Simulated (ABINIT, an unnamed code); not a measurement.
# SrTaNO2 (Pmm2): one start, several treatments of the self-energy

Aim: compare treatments of exchange, screening and correlation for the gap of SrTaNO2 (Pmm2).

Calculated with ABINIT 10.8.3; LDA and many-body steps on it, plane waves.

## Step 1: Starting point

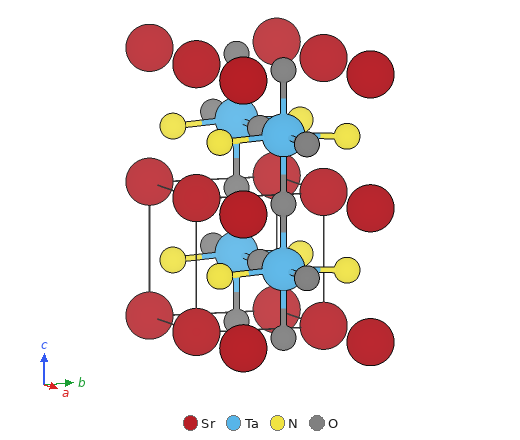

The starting structure, seen slightly off an axis (strontium red, tantalum blue, nitrogen yellow, oxygen grey). 2×1×2 cells are drawn. Some periodic images of atoms are drawn too.

As a file:

```cif
data_structure
_symmetry_space_group_name_H-M 'P 1'
_symmetry_Int_Tables_number 1
_cell_length_a 4.0555
_cell_length_b 4.0979
_cell_length_c 4.0757
_cell_angle_alpha 90.000
_cell_angle_beta 90.000
_cell_angle_gamma 90.000
_cell_volume 67.73
loop_
_atom_site_label
_atom_site_type_symbol
_atom_site_fract_x
_atom_site_fract_y
_atom_site_fract_z
_atom_site_occupancy
Sr1 Sr 0.00000 0.00000 0.00446 1
Ta2 Ta 0.50000 0.50000 0.51132 1
N3 N 0.50000 0.00000 0.48114 1
O4 O 0.00000 0.50000 0.50484 1
O5 O 0.50000 0.50000 0.99824 1
```

The cell and positions are those that the Materials Project relaxed with its own functionals (PBE, PBE+U or r2SCAN), kept fixed. Spin-orbit coupling is left out unless a step names it.

## Step 2: Empty states on the mesh, 2×2×2 mesh, 142 bands

This step: ABINIT 10.8.3; DFT, LDA, plane waves, norm-conserving pseudopotentials.

The sums over transitions need many empty states on a uniform mesh; this step solves for them.

run.abi reads:

```
acell 3*1.0 Angstrom
rprim 
  4.055456000000 0.000000000000 0.000000000000
  0.000000000000 4.097852000000 0.000000000000
  0.000000000000 0.000000000000 4.075672000000
ntypat 4
znucl 38 73 7 8
natom 5
typat 1 2 3 4 4
xred 
  0.000000000000 0.000000000000 0.004458000000
  0.500000000000 0.500000000000 0.511321000000
  0.500000000000 0.000000000000 0.481143000000
  0.000000000000 0.500000000000 0.504843000000
  0.500000000000 0.500000000000 0.998236000000
pp_dirpath "pseudos"
pseudos "Sr.upf, Ta.upf, N.upf, O.upf"
ecut 36
ngkpt 2 2 2
nshiftk 1
shiftk 0 0 0
kptopt 1
chksymbreak 0
iscf -2
irdden 1
istwfk *1
nband 142
nbdbuf 12
tolwfr 1e-09
nstep 60
prtvol 0
indata_prefix "in"
outdata_prefix "out"
tmpdata_prefix "tmp"
```

Run with:

```console
$ OMP_NUM_THREADS=1 mpirun -n 4 abinit run.abi > log
```

Numbers of over 12 decimals in the logs are rounded to 6 here.

The program printed:

```text
.Version 10.8.3 of ABINIT. v10.8.2 released Aug 2026.

 Symmetries : space group Pm m 2 (# 25); Bravais oP (primitive ortho.)
[... echo of the input left out ...]
== DATASET  1 ==================================================================
-   mpi_nproc: 4, omp_nthreads: 1 (-1 if OMP is not activated)

--- !DatasetInfo
iteration_state: {dtset: 1, }
dimensions: {natom: 5, nkpt: 8, mband: 142, nsppol: 1, nspinor: 1, nspden: 1, mpw: 4732, }
cutoff_energies: {ecut:  36.0, pawecutdg:  -1.0, }
[...]
2.74345    2.75058    2.77445    2.84993    2.86223    2.86473    2.87000    2.87848
   2.88061    2.88540    2.88989    2.89321    2.89355    2.90010    2.90685    2.90707
   2.92537    2.97620    3.03206    3.04641    3.07385    3.09102
 prteigrs : prtvol=0 or 1, do not print more k-points.

== END DATASET(S) ==============================================================
================================================================================

 -outvars: echo values of variables after computation  --------
            nband         142
             nkpt           8
          spgroup          25
 [... the other variables as echoed above ...]

 Calculation completed.
```

Run time: 56 s. Hardware: 4 MPI ranks of Arm Neoverse V2, shared host; peak memory 0.39 GiB; 3.7 min of CPU time.

This step gave:

| Quantity | Value |
| --- | --- |
| gap | 0.7105 eV |
| k of the valence top | 0, 0, 0.5 |
| k of the conduction bottom | 0, 0, 0 |
| least direct gap | 0.9023 eV |
| k points computed | 8 |
| lowest point of the top converged band, above the valence top | 68.1749 eV |

On this mesh the gap is 0.710 eV.

The density comes from a self-consistent run that is not shown.

## Step 3: Screening, 2×2×2 mesh, 64 bands, screening to 114.3 eV

The RPA dielectric matrix is built and inverted for each q.

This step: RPA screening on LDA, plane waves, norm-conserving pseudopotentials.

run.abi: that of step 2 with these lines changed.

```diff
@@ -23,10 +23,11 @@
 chksymbreak 0
-iscf -2
-irdden 1
 istwfk *1
-nband 142
-nbdbuf 12
-tolwfr 1e-09
-nstep 60
-prtvol 0
+occopt 1
+irdwfk 1
+optdriver 3
+nband 64
+ecuteps 4.2
+inclvkb 2
+awtr 1
+symchi 1
 indata_prefix "in"
```

The program printed:

```text
.Version 10.8.3 of ABINIT. v10.8.2 released Aug 2026.

 Symmetries : space group Pm m 2 (# 25); Bravais oP (primitive ortho.)
[... echo of the input left out ...]
== DATASET  1 ==================================================================
-   mpi_nproc: 4, omp_nthreads: 1 (-1 if OMP is not activated)

--- !DatasetInfo
iteration_state: {dtset: 1, }
dimensions: {natom: 5, nkpt: 8, mband: 64, nsppol: 1, nspinor: 1, nspden: 1, mpw: 4732, }
cutoff_energies: {ecut:  36.0, pawecutdg:  -1.0, }
electrons: {nelect:   4.00000000E+01, charge:   0.00000000E+00, occopt:   1.00000000E+00, tsmear:   1.00000000E-02, }

 SCREENING: Calculation of the susceptibility and dielectric matrices

 Based on a program developped by R.W. Godby, V. Olevano, G. Onida, and L. Reining.
 Incorporated in ABINIT by V. Olevano, G.-M. Rignanese, and M. Torrent.
.Using double precision arithmetic ; gwpc =  8

[... cell and pseudopotentials left out ...]
--------------------------------------------------------------------------------

 ==== K-mesh for the wavefunctions ====
 Number of points in the irreducible wedge :     8
[... list of points left out ...]
 Together with  4 symmetry operations and time-reversal symmetry
 yields     8 points in the full Brillouin Zone.

 ==== Q-mesh for the screening function ====
 Number of points in the irreducible wedge :     8
[... list of points left out ...]
 Together with  4 symmetry operations and time-reversal symmetry
 yields     8 points in the full Brillouin Zone.

 setmesh: FFT mesh size selected  =    27x   27x   27
          total number of points  =        19683

 vcoul_init : cutoff-mode = AUXILIARY_FUNCTION
 q-points for optical limit:   1
     1)      0.000010    0.000020    0.000030

- screening: taking advantage of time-reversal symmetry
- Maximum band index for partially occupied states nbvw = 20
- Remaining bands to be divided among processors   nbcw = 44
- Number of bands treated by each node ~11

 Number of electrons calculated from density =   40.0000; Expected =   40.0000
 average of density, n =  0.087512
 r_s =    1.3973
 omega_plasma =   28.5358 [eV]

 calculating chi0 at frequencies [eV] :
  1    0.000000E+00    0.000000E+00
  2    0.000000E+00    2.853578E+01

--------------------------------------------------------------------------------
  q-point number  1        q = ( 0.000000, 0.000000, 0.000000) [r.l.u.]
--------------------------------------------------------------------------------
[... chi0 elements left out ...]
 For q-point:  0.000010 0.000020 0.000030
  dielectric constant =  24.3706
  dielectric constant without local fields =  27.7334

  Average fulfillment of the sum rule on Im[epsilon] for q-point    1 :     47.30  [%]
[... wings left out ...]
  q-point number  2        q = ( 0.500000, 0.000000, 0.000000) [r.l.u.]
--------------------------------------------------------------------------------
[... chi0 elements left out ...]
  Average fulfillment of the sum rule on Im[epsilon] for q-point    2 :     60.16  [%]

 [... 6 further q-points ...]
```

It took 13 s on 4 MPI ranks; peak memory 0.81 GiB.

Numbers from this step:

```
ε∞ with local fields, on this mesh, along the program's q direction : 24.37
the same without local fields                                       : 27.73
plasma frequency                                                    : 28.54 eV
plane waves in the screening matrix                                 : 179
```

Local fields lower ε∞ by 12 %. On a Γ-centred mesh this coarse the value itself is usually too large, while a short band sum pulls it down.

## Step 4: G0W0, Godby-Needs plasmon pole

The self-energy is evaluated for the states that the input lists, and the levels follow from it, in one-shot runs by the linearised quasiparticle equation.

This step: G0W0 on LDA, plane waves, norm-conserving pseudopotentials.

run.abi: that of step 3 with these lines changed.

```diff
@@ -26,8 +26,17 @@
 irdwfk 1
-optdriver 3
+optdriver 4
 nband 64
+gwcalctyp 0
+ecutsigx 36
+symsigma 1
+nkptgw 2
+kptgw 
+  0.0000000000 0.0000000000 0.5000000000
+  0.0000000000 0.0000000000 0.0000000000
+bdgw 
+  19 22
+  19 22
 ecuteps 4.2
-inclvkb 2
-awtr 1
-symchi 1
+irdscr 1
+ppmodel 1
 indata_prefix "in"
```

The program printed:

```text
.Version 10.8.3 of ABINIT. v10.8.2 released Aug 2026.

 Symmetries : space group Pm m 2 (# 25); Bravais oP (primitive ortho.)
[... echo of the input left out ...]
== DATASET  1 ==================================================================
-   mpi_nproc: 4, omp_nthreads: 1 (-1 if OMP is not activated)

--- !DatasetInfo
iteration_state: {dtset: 1, }
dimensions: {natom: 5, nkpt: 8, mband: 64, nsppol: 1, nspinor: 1, nspden: 1, mpw: 4732, }
cutoff_energies: {ecut:  36.0, pawecutdg:  -1.0, }
electrons: {nelect:   4.00000000E+01, charge:   0.00000000E+00, occopt:   1.00000000E+00, tsmear:   1.00000000E-02, }

 SIGMA: Calculation of the GW corrections

 Based on a program developped by R.W. Godby, V. Olevano, G. Onida, and L. Reining.
 Incorporated in ABINIT by V. Olevano, G.-M. Rignanese, and M. Torrent.
.Using double precision arithmetic ; gwpc =  8

[... cell and pseudopotentials left out ...]
--------------------------------------------------------------------------------

 ==== K-mesh for the wavefunctions ====
 Number of points in the irreducible wedge :     8
[... list of points left out ...]
 Together with  4 symmetry operations and time-reversal symmetry
 yields     8 points in the full Brillouin Zone.

 ==== Q-mesh for screening function ====
 Number of points in the irreducible wedge :     8
[... list of points left out ...]
 Together with  4 symmetry operations and time-reversal symmetry
 yields     8 points in the full Brillouin Zone.

 vcoul_init : cutoff-mode = AUXILIARY_FUNCTION
 q-points for optical limit:   1
     1)      0.000010    0.000020    0.000030
 setmesh: FFT mesh size selected  =    45x   45x   45
          total number of points  =        91125

 Number of electrons calculated from density =   40.0000; Expected =   40.0000
 average of density, n =  0.087512
 r_s =    1.3973
 omega_plasma =   28.5358 [eV]

 === KS Band Gaps ===
  >>>> For spin  1
   Minimum direct gap =   0.9024 [eV], located at k-point      :   0.0000  0.0000  0.0000
   Fundamental gap    =   0.7104 [eV], Top of valence bands at :   0.0000  0.0000  0.5000
                                       Bottom of conduction at :   0.0000  0.0000  0.0000
 SIGMA fundamental parameters:
 PLASMON POLE MODEL  1
 number of plane-waves for SigmaX                 4729
 number of plane-waves for SigmaC and W            179
 number of plane-waves for wavefunctions          4729
 number of bands                                    64
 number of independent spin polarizations            1
 number of spinorial components                      1
 number of k-points in IBZ                           8
 number of q-points in IBZ                           8
 number of symmetry operations                       4
 number of k-points in BZ                            8
 number of q-points in BZ                            8
 number of frequencies for dSigma/dE                 9
 frequency step for dSigma/dE [eV]                0.25
 number of omega for Sigma on real axis              0
 max omega for Sigma on real axis  [eV]           0.00
 zcut for avoiding poles [eV]                     0.10

 EPSILON^-1 parameters (SCR file):
 dimension of the eps^-1 matrix on file            179
 dimension of the eps^-1 matrix used               179
 number of plane-waves for wavefunctions          4729
 number of bands                                    64
 number of q-points in IBZ                           8
 number of frequencies                               2
 number of real frequencies                          1
 number of imag frequencies                          1

 matrix elements of self-energy operator (all in [eV])

 Perturbative Calculation

--- !SelfEnergy_ee
iteration_state: {dtset: 1, }
kpoint     : [   0.000,    0.000,    0.500, ]
spin       : 1
KS_gap     :    1.137
QP_gap     :    2.098
Delta_QP_KS:    0.961
data: !SigmaeeData |
     Band     E0 <VxcDFT>   SigX SigC(E0)      Z dSigC/dE  Sig(E)    E-E0       E
       19   7.064 -16.062 -19.457   4.102   0.775  -0.290 -15.514   0.548   7.611
       20   7.802 -18.075 -21.819   4.597   0.773  -0.293 -17.415   0.659   8.461
       21   8.939 -14.907  -8.894  -4.016   0.811  -0.232 -13.287   1.620  10.559
       22  11.146 -17.463 -11.069  -4.099   0.789  -0.268 -15.653   1.810  12.956

--- !SelfEnergy_ee
iteration_state: {dtset: 1, }
kpoint     : [   0.000,    0.000,    0.000, ]
spin       : 1
KS_gap     :    0.902
QP_gap     :    1.755
Delta_QP_KS:    0.853
data: !SigmaeeData |
     Band     E0 <VxcDFT>   SigX SigC(E0)      Z dSigC/dE  Sig(E)    E-E0       E
       19   7.595 -16.259 -19.414   3.933   0.774  -0.291 -15.657   0.602   8.197
       20   7.610 -17.146 -20.092   3.871   0.783  -0.277 -16.422   0.725   8.335
       21   8.513 -14.565  -8.585  -4.040   0.813  -0.230 -12.987   1.577  10.090
       22   8.638 -14.463  -8.612  -3.930   0.815  -0.228 -12.898   1.565  10.203

== END DATASET(S) ==============================================================
================================================================================

 -outvars: echo values of variables after computation  --------
           etotal      0.0000000000E+00
            nband          64
             nkpt           8
          spgroup          25
 [... the other variables as echoed above ...]

 Calculation completed.
```

Wall time 5.1 s (4 MPI ranks); peak memory 0.5 GiB.

Numbers from this step:

| Quantity | Value |
| --- | --- |
| G0W0 gap on the points computed | 1.629 eV |
| starting gap on the mesh | 0.7105 eV |
| k of the valence top | 0, 0, 0.5 |
| k of the conduction bottom | 0, 0, 0 |
| Z at the valence top | 0.773 |
| Z at the conduction bottom | 0.813 |
| least direct G0W0 gap on the computed points | 1.755 eV |

The gap on the mesh goes from 0.71 eV to 1.63 eV, a correction of +0.92 eV.

## Step 5: G0W0, Engel-Farid plasmon pole

run.abi: that of step 4 with these lines changed.

```diff
@@ -40,3 +40,3 @@
 irdscr 1
-ppmodel 1
+ppmodel 4
 indata_prefix "in"
```

The program printed:

```text
.Version 10.8.3 of ABINIT. v10.8.2 released Aug 2026.

 Symmetries : space group Pm m 2 (# 25); Bravais oP (primitive ortho.)
[... echo of the input left out ...]
== DATASET  1 ==================================================================
-   mpi_nproc: 4, omp_nthreads: 1 (-1 if OMP is not activated)

--- !DatasetInfo
iteration_state: {dtset: 1, }
dimensions: {natom: 5, nkpt: 8, mband: 64, nsppol: 1, nspinor: 1, nspden: 1, mpw: 4732, }
cutoff_energies: {ecut:  36.0, pawecutdg:  -1.0, }
electrons: {nelect:   4.00000000E+01, charge:   0.00000000E+00, occopt:   1.00000000E+00, tsmear:   1.00000000E-02, }

 SIGMA: Calculation of the GW corrections

 Based on a program developped by R.W. Godby, V. Olevano, G. Onida, and L. Reining.
 Incorporated in ABINIT by V. Olevano, G.-M. Rignanese, and M. Torrent.
.Using double precision arithmetic ; gwpc =  8

[... cell and pseudopotentials left out ...]
--------------------------------------------------------------------------------

 ==== K-mesh for the wavefunctions ====
 Number of points in the irreducible wedge :     8
[... list of points left out ...]
 Together with  4 symmetry operations and time-reversal symmetry
 yields     8 points in the full Brillouin Zone.

 ==== Q-mesh for screening function ====
 Number of points in the irreducible wedge :     8
[... list of points left out ...]
 Together with  4 symmetry operations and time-reversal symmetry
 yields     8 points in the full Brillouin Zone.

 vcoul_init : cutoff-mode = AUXILIARY_FUNCTION
 q-points for optical limit:   1
     1)      0.000010    0.000020    0.000030
 setmesh: FFT mesh size selected  =    45x   45x   45
          total number of points  =        91125

 Number of electrons calculated from density =   40.0000; Expected =   40.0000
[...]
number of omega for Sigma on real axis              0
 max omega for Sigma on real axis  [eV]           0.00
 zcut for avoiding poles [eV]                     0.10

 EPSILON^-1 parameters (SCR file):
 dimension of the eps^-1 matrix on file            179
 dimension of the eps^-1 matrix used               179
 number of plane-waves for wavefunctions          4729
 number of bands                                    64
 number of q-points in IBZ                           8
 number of frequencies                               2
 number of real frequencies                          1
 number of imag frequencies                          1

 matrix elements of self-energy operator (all in [eV])

 Perturbative Calculation

--- !SelfEnergy_ee
iteration_state: {dtset: 1, }
kpoint     : [   0.000,    0.000,    0.500, ]
spin       : 1
KS_gap     :    1.137
QP_gap     :    2.082
Delta_QP_KS:    0.946
data: !SigmaeeData |
     Band     E0 <VxcDFT>   SigX SigC(E0)      Z dSigC/dE  Sig(E)    E-E0       E
       19   7.064 -16.062 -19.457   4.046   0.790  -0.266 -15.548   0.514   7.577
       20   7.802 -18.075 -21.819   4.586   0.788  -0.269 -17.411   0.663   8.465
       21   8.939 -14.907  -8.894  -4.062   0.825  -0.213 -13.298   1.609  10.548
[...]
--- !SelfEnergy_ee
iteration_state: {dtset: 1, }
kpoint     : [   0.000,    0.000,    0.000, ]
spin       : 1
KS_gap     :    0.902
QP_gap     :    1.749
Delta_QP_KS:    0.847
data: !SigmaeeData |
     Band     E0 <VxcDFT>   SigX SigC(E0)      Z dSigC/dE  Sig(E)    E-E0       E
[...]
21   8.513 -14.565  -8.585  -4.092   0.826  -0.211 -13.006   1.559  10.072
       22   8.638 -14.463  -8.612  -3.987   0.827  -0.209 -12.921   1.542  10.180

== END DATASET(S) ==============================================================
================================================================================

 -outvars: echo values of variables after computation  --------
           etotal      0.0000000000E+00
            nband          64
             nkpt           8
          spgroup          25
 [... the other variables as echoed above ...]

 Calculation completed.
```

The job ended after 4.5 s (4 MPI ranks; peak memory 0.47 GiB; 17 s of CPU time).

Numbers from this step:

```
G0W0 gap on the points computed              : 1.607 eV
starting gap on the mesh                     : 0.7105 eV
k of the valence top                         : 0, 0, 0.5
k of the conduction bottom                   : 0, 0, 0
Z at the valence top                         : 0.788
Z at the conduction bottom                   : 0.826
least direct G0W0 gap on the computed points : 1.75 eV
```

Against G0W0 in ABINIT (2×2×2 mesh, 64 bands, screening to 114.3 eV, Godby-Needs plasmon pole), the gap moves by −0.022 eV.

## Step 6: G0W0, von der Linden-Horsch plasmon pole

run.abi: that of step 5 with these lines changed.

```diff
@@ -40,3 +40,3 @@
 irdscr 1
-ppmodel 4
+ppmodel 3
 indata_prefix "in"
```

The program printed:

```text
.Version 10.8.3 of ABINIT. v10.8.2 released Aug 2026.

 Symmetries : space group Pm m 2 (# 25); Bravais oP (primitive ortho.)
[... echo of the input left out ...]
== DATASET  1 ==================================================================
-   mpi_nproc: 4, omp_nthreads: 1 (-1 if OMP is not activated)

--- !DatasetInfo
iteration_state: {dtset: 1, }
dimensions: {natom: 5, nkpt: 8, mband: 64, nsppol: 1, nspinor: 1, nspden: 1, mpw: 4732, }
cutoff_energies: {ecut:  36.0, pawecutdg:  -1.0, }
[...]
Band     E0 <VxcDFT>   SigX SigC(E0)      Z dSigC/dE  Sig(E)    E-E0       E
[...]
21   8.513 -14.565  -8.585  -4.194   0.857  -0.167 -13.035   1.530  10.043
       22   8.638 -14.463  -8.612  -4.096   0.858  -0.165 -12.956   1.507  10.145

== END DATASET(S) ==============================================================
================================================================================

 -outvars: echo values of variables after computation  --------
           etotal      0.0000000000E+00
            nband          64
             nkpt           8
          spgroup          25
 [... the other variables as echoed above ...]

 Calculation completed.
```

Elapsed: 4.5 s, on 4 MPI ranks; peak memory 0.47 GiB; 17 s of CPU time.

Numbers from this step:

| Item | Value |
| --- | --- |
| G0W0 gap on the points computed | 1.571 eV |
| starting gap on the mesh | 0.7105 eV |
| k of the valence top | 0, 0, 0.5 |
| k of the conduction bottom | 0, 0, 0 |
| least direct G0W0 gap on the computed points | 1.736 eV |

Against G0W0 in ABINIT (2×2×2 mesh, 64 bands, screening to 114.3 eV, Godby-Needs plasmon pole), the gap moves by −0.058 eV.

[end of part 1 of 2]

[Paths, hosts, dates, memory and timing lines, banners, echoed tables and standing remarks are left out of the program output.]

[Logs are printed without paths, hosts, clocks, repeated set-up lines and the standing remarks that a program may print on its own settings, such as how far it seeks lower states.]

[Runs of the session that timed out or met a known fault of the program may be left out.]

[Hosts, paths, dates, database ids (printed as entryN), source tags and the programs' standing remarks are cut or masked in the printed files.]

[G0W0 gaps are taken among the corrected bands and points alone; a level outside them can change the order at an edge.]

[Where the unnamed code stands beside ABINIT at settings called matched, ABINIT's density can come from a denser mesh and the files from another edition; pairs whose starting gaps differed by over 0.03 eV were left out, so agreement reads better than it is.]
